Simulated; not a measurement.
Run report: CH₄BNSi, single-point calculation

The run: single-point calculation of CH₄BNSi. Method and program: RKS wB97M-V/def2-TZVPP.

The geometry comes from this level: PBE0-D4/def2-TZVP.

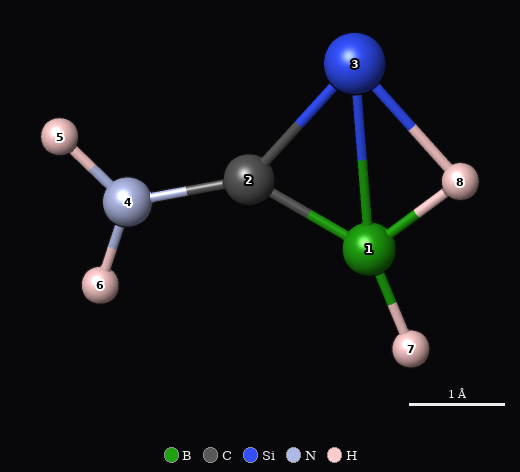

Figure 1. The structure as given in the input (ball-and-stick view, seen at an oblique angle; atoms are numbered from 1 in the order of the input). Bond lengths as drawn: B–C 1.46 Å, B–H 1.19 to 1.27 Å, B–Si 2.09 Å, C–N 1.34 Å, C–Si 1.78 Å, H–N 1.00 Å and H–Si 1.69 Å.

### Input file
```yaml
crystal:
  periodic: [false, false, false]
  atoms:
    - {symbol: B, position_ang: [-0.001640, -1.188175, 0.228156]}
    - {symbol: C, position_ang: [0.201830, 0.244373, 0.018630]}
    - {symbol: Si, position_ang: [1.774753, -0.201079, 0.734397]}
    - {symbol: N, position_ang: [-0.508585, 1.268186, -0.471265]}
    - {symbol: H, position_ang: [-0.134495, 2.197879, -0.512376]}
    - {symbol: H, position_ang: [-1.441895, 1.137751, -0.817422]}
    - {symbol: H, position_ang: [-0.824483, -2.033799, 0.072301]}
    - {symbol: H, position_ang: [1.032056, -1.722805, 0.747845]}
basis:
  gaussian: {orbitals: def2-TZVPP}
hamiltonian: {xc: {name: wB97M-V}}
```

Launch command:
```bash
dft run in.yaml --threads 2 --pin off --events-out ev --progress --plain --max-ram 4352MiB
```

### Output
```
Functional definition: wB97M-V
  name "wB97M-V"
  cite "Mardirossian & Head-Gordon, J. Chem. Phys. 144, 214110 (2016) doi:10.1063/1.4952647"
  cite "Becke, J. Chem. Phys. 107, 8554 (1997) doi:10.1063/1.475007"
  cite "Vydrov & Van Voorhis, J. Chem. Phys. 133, 244103 (2010) doi:10.1063/1.3521275"
  # Of w^i u^j: cxij and so on, Table III.
  parameter omega = 0.3/bohr
  parameter cx = 0.15
  parameter cx01 = 1.007
  parameter cx10 = 0.259
  parameter css00 = 0.443
  parameter css04 = -1.437
  parameter css10 = -4.535
  parameter css20 = -3.390
  parameter css43 = 4.278
  parameter cos00 = 1.000
  parameter cos10 = 1.358
  parameter cos20 = 2.924
  parameter cos21 = -8.812
  parameter cos60 = -1.390
  parameter cos61 = 9.142
  parameter b = 6.0
  parameter c = 0.01
  gx(w, u) = 1 - cx + cx01*u + cx10*w
  gss(w, u) = css00 + css04*u^4 + css10*w + css20*w^2 + css43*w^4*u^3
  gos(w, u) = cos00 + cos10*w + (cos20 + cos21*u)*w^2 + (cos60 + cos61*u)*w^6
  exchange = spin_sum(e_x_unif_sr(omega)*gx(b97_w, b97_u_x)) + cx*exact_x_sr(omega) + exact_x_lr(omega)
  correlation = spin_sum(e_c_pw_mod_same_spin*gss(b97_w, b97_u_same))
      + integral(e_c_pw_mod_opposite_spin*gos(b97_w_opposite, b97_u_opposite)) + vv10(b, c)
1031 factors; their error is unknown
251 factors; integrals over basis functions are off by at most 1.1e-5 eV
mean field evaluation 1: about -11137.2076 eV, gradient 5.4e1 eV
mean field evaluation 2: about -11135.8301 eV, gradient 5.9e1 eV
mean field evaluation 4: about -11144.0493 eV, gradient 1.5e0 eV
mean field evaluation 8: about -11144.0642 eV, gradient 6.1e-2 eV
mean field evaluation 16: about -11144.0679 eV, gradient 4.2e-5 eV
mean field -11144.06793787 eV, -409.5369429960 hartree, gradient 4.2e-5 eV, S^2 0.000000; 0 other end points of the search recorded, 0 dependent functions left out
reference -11144.06798479 eV, -409.5369447204 hartree; 18, 18 occupied and 173, 173 virtual orbitals, 1031 factors
Total energy: -11144.06798479 eV, -409.5369447204 hartree
```

### Key numbers

| quantity | value |
| --- | --- |
| outcome | converged |
| total energy | −11144.0680 eV |
| SCF solution under orbital rotations | stable |
| hardware | 2 threads of Intel Xeon, 11 GiB of memory available, shared host |
| wall time | 5.5 s (CPU time 10 s) |
| peak memory | 0.53 GiB |
